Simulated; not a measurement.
# Electron bands of W₂C, by element

W₂C, trigonal, space group P3̄m1 (No. 164); a = 3.070 Å and c = 4.678 Å. Calculated with the PBEsol functional (a plane-wave cutoff of 420 eV and 12 × 12 × 8 k-points). The size of the dots shows how much of each state lies on each element, as shares of the weight projected on atoms.

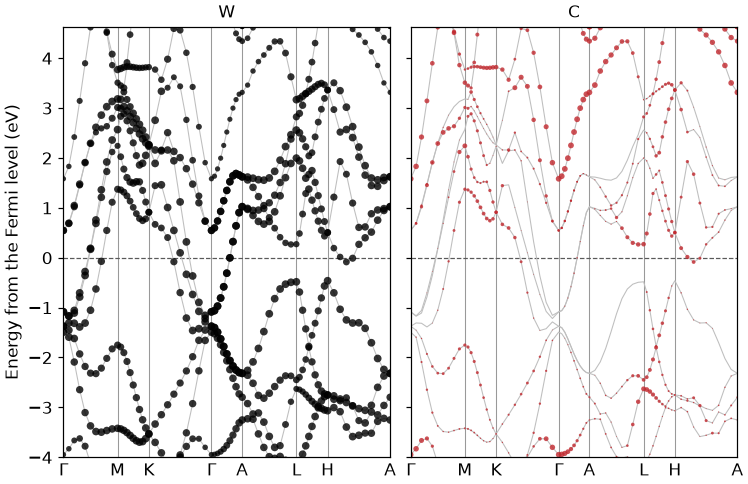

Within 0.3 eV of the Fermi level the states on these lines have 86 % of their weight on W and 14 % on C. No spin–orbit coupling is included, which for W changes the bands noticeably.

Measured cost: 18 s on 2 threads of Arm Neoverse V1, shared host (SCF, bands and DOS, PBEsol, W2C, 3 atoms, k-mesh 12×12×8, cutoff 420 eV, dense mesh 24×24×14).
